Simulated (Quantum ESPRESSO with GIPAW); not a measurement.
# 1H and 35Cl NMR of CaH12Cl2O6 (Antarcticite), calculated

Wanted: NMR shieldings for each site of CaH12Cl2O6 (Antarcticite).

Program: Quantum ESPRESSO with GIPAW 8.0dev (patched build). Level of theory: DFT, PBEsol, plane-wave PAW (pslibrary 1.0.0 recipes), scalar-relativistic, GIPAW; a patched development version of the program. Results are calculated unless marked as measured.

## Step 1: Starting point

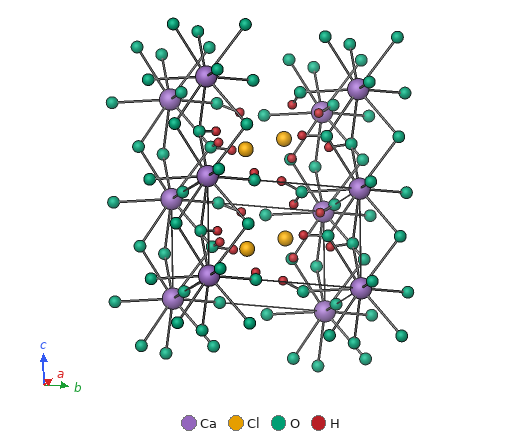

The cell as given, slightly off an axis (calcium purple, chlorine orange, oxygen teal, hydrogen red). 1×1×2 cells are drawn. Some periodic images of atoms are drawn too.

The cell is an entry of the Crystallography Open Database; it need not be the form that is stable at ambient conditions.

This structure had its atoms relaxed beforehand (DFT, PBEsol, plane-wave PAW (pslibrary 1.0.0 recipes), Quantum ESPRESSO with GIPAW), starting from the database entry, since shieldings follow bond lengths closely.

## Step 2: Ground state

The shielding is a linear response of the occupied states, which this run provides. It is converged far beyond what an energy needs, since the response uses the wavefunctions themselves. No empty states are asked for: the response is solved without them. The mesh has a spacing of 0.32 Å⁻¹ at most. The PAW files were made with ld1.x from the pslibrary 1.0.0 recipes, with GIPAW reconstruction switched on.

The input, scf.in:

```
&control
  calculation = 'scf'
  prefix = 'x'
  outdir = './tmp/'
  pseudo_dir = './'
/
&system
  ibrav = 0
  nat = 21
  ntyp = 4
  ecutwfc = 55
  ecutrho = 330
  nbnd = 36
/
&electrons
  conv_thr = 1.0d-10
  mixing_beta = 0.7
  electron_maxstep = 100
/
ATOMIC_SPECIES
  Ca 40.078 Ca.pbesol-spn-kjpaw_psl.1.0.0-gipaw.UPF
  Cl 35.450 Cl.pbesol-n-kjpaw_psl.1.0.0-gipaw.UPF
  O 15.999 O.pbesol-n-kjpaw_psl.1.0.0-gipaw.UPF
  H 1.008 H.pbesol-kjpaw_psl.1.0.0-gipaw.UPF
CELL_PARAMETERS angstrom
  7.87600000 0.00000000 0.00000000
  -3.93800000 6.82081608 0.00000000
  0.00000000 0.00000000 3.95400000
ATOMIC_POSITIONS crystal
  Ca -0.00000000 -0.00000000 0.00000000
  Cl 0.33333333 0.66666667 0.61180608
  Cl 0.66666667 0.33333333 0.38819392
  O 0.69204403 0.69204403 -0.00000000
  O -0.00000000 0.30795597 0.00000000
  O 0.30795597 0.00000000 0.00000000
  O 0.21231527 0.21231527 0.50000000
  O 0.00000000 0.78768473 0.50000000
  O 0.78768473 0.00000000 0.50000000
  H 0.56622714 0.66809654 0.90153645
  H 0.33190346 0.89813060 0.90153645
  H 0.10186940 0.43377286 0.90153645
  H 0.66809654 0.56622714 0.09846355
  H 0.89813060 0.33190346 0.09846355
  H 0.43377286 0.10186940 0.09846355
  H 0.23138564 0.34616281 0.48228668
  H 0.65383719 0.88522283 0.48228668
  H 0.11477717 0.76861436 0.48228668
  H 0.34616281 0.23138564 0.51771332
  H 0.88522283 0.65383719 0.51771332
  H 0.76861436 0.11477717 0.51771332
K_POINTS automatic
  3 3 5 0 0 0
```

Run with:

```
mpirun -np 4 pw.x -nk 4 -in scf.in > scf.out
```

Log:

```text
using ibrav=0 with symmetry is DISCOURAGED, use correct ibrav instead

     bravais-lattice index     =            0
     lattice parameter (alat)  =      14.8835  a.u.
     unit-cell volume          =    1433.4261 (a.u.)^3
     number of atoms/cell      =           21
     number of atomic types    =            4
     number of electrons       =        72.00
     number of Kohn-Sham states=           36
     kinetic-energy cutoff     =      55.0000  Ry
     charge density cutoff     =     330.0000  Ry
     scf convergence threshold =      1.0E-10
     mixing beta               =       0.7000
     number of iterations used =            8  plain     mixing
     Exchange-correlation= SLA-PW-PSX-PSC
                           (   1   4  10   8   0   0   0)
[...]
Ca               10.00    40.07800     Ca( 1.00)
     Cl                7.00    35.45000     Cl( 1.00)
     O                 6.00    15.99900     O ( 1.00)
     H                 1.00     1.00800     H ( 1.00)

      6 Sym. Ops. (no inversion) found
[...]
number of k points=    11
[...]
Dense  grid:   144991 G-vectors     FFT dimensions: (  90,  90,  45)

     Smooth grid:    79025 G-vectors     FFT dimensions: (  72,  72,  36)

     Check: negative core charge=   -0.000004

     Initial potential from superposition of free atoms

     starting charge      71.9952, renormalised to      72.0000
     Starting wfcs are   52 randomized atomic wfcs

     Self-consistent Calculation

     iteration #  1     ecut=    55.00 Ry     beta= 0.70
     Davidson diagonalization with overlap
     ethr =  1.00E-02,  avg # of iterations =  2.0

     total energy              =    -547.97163712 Ry
     estimated scf accuracy    <       2.55795317 Ry

     iteration #  2     ecut=    55.00 Ry     beta= 0.70
     Davidson diagonalization with overlap
     ethr =  3.55E-03,  avg # of iterations =  7.1

     total energy              =    -549.16083272 Ry
     estimated scf accuracy    <       1.57221038 Ry

     iteration #  3     ecut=    55.00 Ry     beta= 0.70
     Davidson diagonalization with overlap
     ethr =  2.18E-03,  avg # of iterations =  2.0

     total energy              =    -549.04784283 Ry
     estimated scf accuracy    <       0.35694383 Ry

[...]
total energy              =    -549.48412574 Ry
[...]
iteration # 22     ecut=    55.00 Ry     beta= 0.70
     Davidson diagonalization with overlap
     ethr =  8.67E-13,  avg # of iterations =  1.2

     total energy              =    -549.48412574 Ry
     estimated scf accuracy    <          5.2E-10 Ry

     iteration # 23     ecut=    55.00 Ry     beta= 0.70
     Davidson diagonalization with overlap
     ethr =  7.28E-13,  avg # of iterations =  4.7

     End of self-consistent calculation
     [one-electron energies left out]

!    total energy              =    -549.48412574 Ry
     total all-electron energy =     -4117.378219 Ry
     estimated scf accuracy    <          8.8E-12 Ry

     The total energy is the sum of the following terms:
     one-electron contribution =    -198.81862340 Ry
     hartree contribution      =     128.09972175 Ry
     xc contribution           =     -86.08293504 Ry
     ewald contribution        =    -190.95037082 Ry
     one-center paw contrib.   =    -201.73191822 Ry

     convergence has been achieved in  23 iterations
[...]
JOB DONE.
```

Run time: 2.1 min. Hardware: 4 MPI ranks of Intel Xeon Platinum 8259CL at 2.50GHz (Skylake/Cascade Lake), shared host; peak memory 1.2 GiB.

It converged in 23 cycles to an estimated accuracy of 9e-12 Ry, on 11 irreducible k-points.

## Step 3: Magnetic response

The job finds the current that a weak uniform field induces (applied as a long wave, q_gipaw) and the field that this current makes at each nucleus. On atoms with p or d valence electrons much of the paramagnetic part arises close to the nucleus, where the PAW partial waves rebuild the true states. pawproj makes the reconstruction use the PAW data sets' own projectors.

The input, nmr.in:

```
&inputgipaw
  job = 'nmr'
  prefix = 'x'
  tmp_dir = './tmp/'
  restart_mode = 'from_scratch'
  verbosity = 'low'
  q_gipaw = 0.01
  spline_ps = .true.
  conv_threshold = 1.0d-11
  use_nmr_macroscopic_shape = .false.
  pawproj(1) = .true.
  pawproj(2) = .true.
  pawproj(3) = .true.
  pawproj(4) = .true.
/
```

Run with:

```
mpirun -np 4 gipaw.x -in nmr.in > nmr.out
```

Log:

```text
[banner, memory and clock lines left out]
[a note of our patched build left out]

     Parallelizing q-star over 1 images

     IMPORTANT: XC functional enforced from input :
     Exchange-correlation= PBESOL
                           (   1   4  10   8   0   0   0)
     Any further DFT definition will be discarded
     Please, verify this is what you really want

     Check: negative core charge=   -0.000004
[...]
projs nearly linearly dependent: l=0  n1,n2= 1, 2  s=  0.99168239
[...]
projs nearly linearly dependent: l=0  n1,n2= 1, 2  s=  0.99970544
[...]
WARNING: some symmetry operations do not permute x, y and z, so the susceptibility and the shape term are
     wrong: all shieldings move alike (in wurtzite BN nosym gave 13 and 6 ppm more at 3 and 6 points an axis).
     Run pw.x with nosym, and raise the mesh until the susceptibility stays

     alpha_pv=     74.7518 eV

     spline_ps is .false., expect some extrapolation errors

     q-space interpolation up to    66.00 Rydberg

     GIPAW job: nmr
     NMR macroscopic correction: no
[...]
Computing the magnetic susceptibility     isolve=0    ethr=  0.1000E-10
     Starting from scratch
     k-point #    1 of    11      pool #  1    cpu time:       3.5
[...]
End of magnetic susceptibility calculation

     f-sum rule (1st term):
           -70.6046          0.0000          0.0000
             0.0000        -70.6046          0.0000
             0.0000          0.0000        -70.4566

     f-sum rule (2nd term):
            -1.4905          0.0000          0.0000
             0.0000         -1.4905          0.0000
             0.0000         -0.0000         -1.6423

     f-sum rule (should be   -72.0939):
           -72.0951          0.0000          0.0000
             0.0000        -72.0951          0.0000
             0.0000          0.0000        -72.0989

[... susceptibilities left out ...]
     Contributions to the NMR chemical shifts: -------------------------------

     Macroscopic shape contribution in ppm:                    0.00
             0.0000          0.0000          0.0000
             0.0000          0.0000          0.0000
             0.0000          0.0000          0.0000

     Core contribution in ppm:

     Atom  1  Ca  pos: (  0.000000  0.000000  0.000000)  core sigma:        1264.01
     Atom  2  Cl  pos: ( -0.000000  0.577350  0.307146)  core sigma:        1049.87
     Atom  3  Cl  pos: (  0.500000  0.288675  0.194886)  core sigma:        1049.87
     Atom  4  O   pos: (  0.346022  0.599328  0.000000)  core sigma:         270.50
     Atom  5  O   pos: ( -0.153978  0.266698  0.000000)  core sigma:         270.50
     Atom  6  O   pos: (  0.307956  0.000000  0.000000)  core sigma:         270.50
     Atom  7  O   pos: (  0.106158  0.183870  0.251016)  core sigma:         270.50
     Atom  8  O   pos: ( -0.393842  0.682155  0.251016)  core sigma:         270.50
     Atom  9  O   pos: (  0.787685  0.000000  0.251016)  core sigma:         270.50
     Atom 10  H   pos: (  0.232179  0.578589  0.452600)  core sigma:           0.00
     Atom 11  H   pos: ( -0.117162  0.777804  0.452600)  core sigma:           0.00
     Atom 12  H   pos: ( -0.115017  0.375658  0.452600)  core sigma:           0.00
     Atom 13  H   pos: (  0.384983  0.490367  0.049432)  core sigma:           0.00
     Atom 14  H   pos: (  0.732179  0.287437  0.049432)  core sigma:           0.00
     Atom 15  H   pos: (  0.382838  0.088221  0.049432)  core sigma:           0.00
     Atom 16  H   pos: (  0.058304  0.299786  0.242123)  core sigma:           0.00
     Atom 17  H   pos: (  0.211226  0.766625  0.242123)  core sigma:           0.00
     Atom 18  H   pos: ( -0.269530  0.665640  0.242123)  core sigma:           0.00
     Atom 19  H   pos: (  0.230470  0.200386  0.259908)  core sigma:           0.00
     Atom 20  H   pos: (  0.558304  0.566240  0.259908)  core sigma:           0.00
     Atom 21  H   pos: (  0.711226  0.099400  0.259908)  core sigma:           0.00

     Bare contribution in ppm:

     Atom  1  Ca  pos: (  0.000000  0.000000  0.000000)  bare sigma:         109.13
[...]
Atom  2  Cl  pos: ( -0.000000  0.577350  0.307146)  bare sigma:          74.84
[...]
Atom  3  Cl  pos: (  0.500000  0.288675  0.194886)  bare sigma:          74.84
[...]
Atom  4  O   pos: (  0.346022  0.599328  0.000000)  bare sigma:          61.15
[...]
Atom  5  O   pos: ( -0.153978  0.266698  0.000000)  bare sigma:          61.15
[...]
Atom  6  O   pos: (  0.307956  0.000000  0.000000)  bare sigma:          61.15
[...]
Atom  7  O   pos: (  0.106158  0.183870  0.251016)  bare sigma:          62.74
[...]
Atom  8  O   pos: ( -0.393842  0.682155  0.251016)  bare sigma:          62.74
[...]
Atom  9  O   pos: (  0.787685  0.000000  0.251016)  bare sigma:          62.74
[...]
Atom 10  H   pos: (  0.232179  0.578589  0.452600)  bare sigma:          15.41
[...]
Atom 11  H   pos: ( -0.117162  0.777804  0.452600)  bare sigma:          15.41
[...]
Atom 20  H   pos: (  0.558304  0.566240  0.259908)  para_oo sigma:           0.00
[...]
Atom 21  H   pos: (  0.711226  0.099400  0.259908)  para_oo sigma:           0.00
[...]
Paramagnetic US L_R Q_R contribution in ppm:

     Atom  1  Ca  pos: (  0.000000  0.000000  0.000000)  para_lq sigma:         273.37
[...]
Atom  2  Cl  pos: ( -0.000000  0.577350  0.307146)  para_lq sigma:         151.51
[...]
Atom  3  Cl  pos: (  0.500000  0.288675  0.194886)  para_lq sigma:         151.51
[...]
Atom  4  O   pos: (  0.346022  0.599328  0.000000)  para_lq sigma:        -203.19
[...]
Atom  5  O   pos: ( -0.153978  0.266698  0.000000)  para_lq sigma:        -203.19
[...]
Atom  6  O   pos: (  0.307956  0.000000  0.000000)  para_lq sigma:        -203.19
[...]
Atom  7  O   pos: (  0.106158  0.183870  0.251016)  para_lq sigma:        -202.32
[...]
Atom  8  O   pos: ( -0.393842  0.682155  0.251016)  para_lq sigma:        -202.32
[...]
Atom  9  O   pos: (  0.787685  0.000000  0.251016)  para_lq sigma:        -202.32
[...]
Atom 10  H   pos: (  0.232179  0.578589  0.452600)  para_lq sigma:           0.00
[...]
Atom 11  H   pos: ( -0.117162  0.777804  0.452600)  para_lq sigma:           0.00
[...]
Atom 12  H   pos: ( -0.115017  0.375658  0.452600)  para_lq sigma:           0.00
[...]
Atom 13  H   pos: (  0.384983  0.490367  0.049432)  para_lq sigma:           0.00
[...]
Atom 14  H   pos: (  0.732179  0.287437  0.049432)  para_lq sigma:           0.00
[...]
Atom 15  H   pos: (  0.382838  0.088221  0.049432)  para_lq sigma:           0.00
[...]
Atom 16  H   pos: (  0.058304  0.299786  0.242123)  para_lq sigma:           0.00
[...]
Atom 17  H   pos: (  0.211226  0.766625  0.242123)  para_lq sigma:           0.00
[...]
Atom 18  H   pos: ( -0.269530  0.665640  0.242123)  para_lq sigma:           0.00
[...]
Atom 19  H   pos: (  0.230470  0.200386  0.259908)  para_lq sigma:           0.00
[...]
Atom 20  H   pos: (  0.558304  0.566240  0.259908)  para_lq sigma:           0.00
[...]
Atom 21  H   pos: (  0.711226  0.099400  0.259908)  para_lq sigma:           0.00
[...]
Total NMR chemical shifts in ppm: ---------------------------------------
     (adopting the Simpson convention for anisotropy and asymmetry)-----------

     Atom  1  Ca  pos: (  0.000000  0.000000  0.000000)  Total sigma:        1134.10
          1139.3622          0.0000         -0.0000
            -0.0000       1139.3622          0.0000
             0.0000          0.0000       1123.5884

     Ca      1    anisotropy:    -15.77    eta:    0.0000
[...]
Atom  2  Cl  pos: ( -0.000000  0.577350  0.307146)  Total sigma:         853.71
           872.6316          5.9964          0.0000
            -5.9964        872.6316         -0.0000
             0.0000         -0.0000        815.8556

     Cl      2    anisotropy:    -56.78    eta:    0.0000
[...]
Atom  3  Cl  pos: (  0.500000  0.288675  0.194886)  Total sigma:         853.71
[... its tensor is left out ...]
     Atom  4  O   pos: (  0.346022  0.599328  0.000000)  Total sigma:         217.94
           225.2323         -7.4996         15.6242
            -7.4996        216.5725         -9.0206
            14.0030         -8.0847        212.0021

     O       4    anisotropy:     33.11    eta:    0.4842
[...]
Atom  5  O   pos: ( -0.153978  0.266698  0.000000)  Total sigma:         217.94
[... its tensor is left out ...]
     Atom  6  O   pos: (  0.307956  0.000000  0.000000)  Total sigma:         217.94
[... its tensor is left out ...]
     Atom  7  O   pos: (  0.106158  0.183870  0.251016)  Total sigma:         224.12
           234.7161         -6.8520          1.7769
            -6.8520        226.8040         -1.0259
             8.6373         -4.9868        210.8253

     O       7    anisotropy:     23.70    eta:    0.8396
[...]
Atom  8  O   pos: ( -0.393842  0.682155  0.251016)  Total sigma:         224.12
[... its tensor is left out ...]
     Atom  9  O   pos: (  0.787685  0.000000  0.251016)  Total sigma:         224.12
[... its tensor is left out ...]
     Atom 10  H   pos: (  0.232179  0.578589  0.452600)  Total sigma:          16.37
            28.7443          1.3323         11.6487
             2.7781          7.7160          0.2718
            11.1560         -0.4935         12.6445

     H      10    anisotropy:     27.60    eta:    0.1226
[...]
Atom 11  H   pos: ( -0.117162  0.777804  0.452600)  Total sigma:          16.37
[... its tensor is left out ...]
     Atom 12  H   pos: ( -0.115017  0.375658  0.452600)  Total sigma:          16.37
[... its tensor is left out ...]
     Atom 13  H   pos: (  0.384983  0.490367  0.049432)  Total sigma:          16.37
[... its tensor is left out ...]
     Atom 14  H   pos: (  0.732179  0.287437  0.049432)  Total sigma:          16.37
[... its tensor is left out ...]
     Atom 15  H   pos: (  0.382838  0.088221  0.049432)  Total sigma:          16.37
[... its tensor is left out ...]
     Atom 16  H   pos: (  0.058304  0.299786  0.242123)  Total sigma:          17.04
            13.4113         -6.9971          0.1912
            -8.8861         29.1181          0.7417
             0.3428          0.3343          8.5856

     H      16    anisotropy:     23.10    eta:    0.1147
[...]
Atom 17  H   pos: (  0.211226  0.766625  0.242123)  Total sigma:          17.04
[... its tensor is left out ...]
     Atom 18  H   pos: ( -0.269530  0.665640  0.242123)  Total sigma:          17.04
[... its tensor is left out ...]
     Atom 19  H   pos: (  0.230470  0.200386  0.259908)  Total sigma:          17.04
[... its tensor is left out ...]
     Atom 20  H   pos: (  0.558304  0.566240  0.259908)  Total sigma:          17.04
[... its tensor is left out ...]
     Atom 21  H   pos: (  0.711226  0.099400  0.259908)  Total sigma:          17.04
[... its tensor is left out ...]
```

Elapsed: 13 min, on 4 MPI ranks; peak memory 0.7 GiB.

The f-sum rule is met to 0.0050 of 72.1 (0.007 %). Converged shieldings require that this miss be small, but a small miss does not prove them. gipaw.x warns that with these symmetry operations the susceptibility and the shape term are unreliable; the other terms are not touched.

From the symmetric part of each tensor, with principal values σ11 ≤ σ22 ≤ σ33: σ_iso is their mean, the span is σ33 − σ11 and the skew 3(σ_iso − σ22)/span. (gipaw.x prints an anisotropy in another convention.)

| site | atom no. | atoms in cell | σ_iso (ppm) | span (ppm) | skew |
| --- | --- | --- | --- | --- | --- |
| Ca | 1 | 1 | 1134 | 16 | -1.00 |
| Cl | 2 | 2 | 853.7 | 56.8 | -1.00 |
| O(1) | 4 | 3 | 217.9 | 38.5 | 0.44 |
| O(2) | 7 | 3 | 224.1 | 30.3 | 0.13 |
| H(1) | 10 | 6 | 16.37 | 28.73 | 0.84 |
| H(2) | 16 | 6 | 17.04 | 23.99 | 0.85 |

The macroscopic shape term is switched off. For a spherical sample the valence susceptibility of this run would add about 8 ppm to every site, a rough estimate, since the susceptibility converges slowly and lacks part of the PAW terms, above all in hexagonal and trigonal cells. Differences within the crystal don't depend on it, but shieldings of different compounds can't be compared to better than a few ppm without it.

An axis of order three or more runs through Ca and Cl, so two principal values coincide and the skew is ±1. In this run the largest span is that of Cl (site symmetry 3), with principal values 815.9, 872.6 and 872.6 ppm. On H(1) the most shielded direction lies 7° off its short bond to O. On H(2) the most shielded direction lies 5° off its short bond to O.

How the isotropic values are made up (ppm). The core part is that of the free atom's core; bare is the current of the smooth valence states; the last two are what the PAW spheres add to the diamagnetic and the paramagnetic current:

| site | core | bare | reconstruction, dia | reconstruction, para |
| --- | --- | --- | --- | --- |
| Ca | 1264.0 | 109.1 | -3.5 | -235.5 |
| Cl | 1049.9 | 74.8 | -8.0 | -263.0 |
| O(1) | 270.5 | 61.1 | 18.1 | -131.9 |
| O(2) | 270.5 | 62.7 | 18.0 | -127.2 |
| H(1) | 0.0 | 15.4 | 1.0 | 0.0 |
| H(2) | 0.0 | 16.1 | 1.0 | 0.0 |

35Cl, 17O and 43Ca also have a quadrupolar coupling here. It is not given: on PAW files the efg job of this gipaw.x leaves out the augmentation charge of neighbouring atoms and can miss by tens of per cent.

[end of part 1 of 2]

[Banner, clock, file and message-heading lines were taken out of the pw.x and gipaw.x logs.]

[Logs are printed without paths, hosts, clocks, repeated set-up lines and the standing remarks that a program may print on its own settings, such as how far it seeks lower states.]

[Hosts, paths, dates, database ids (printed as entryN), source tags and the programs' standing remarks are cut or masked in the printed files.]

[Where no reference line passes its bar on scatter, no shift is given, so a measured shift of this compound may stand uncompared.]
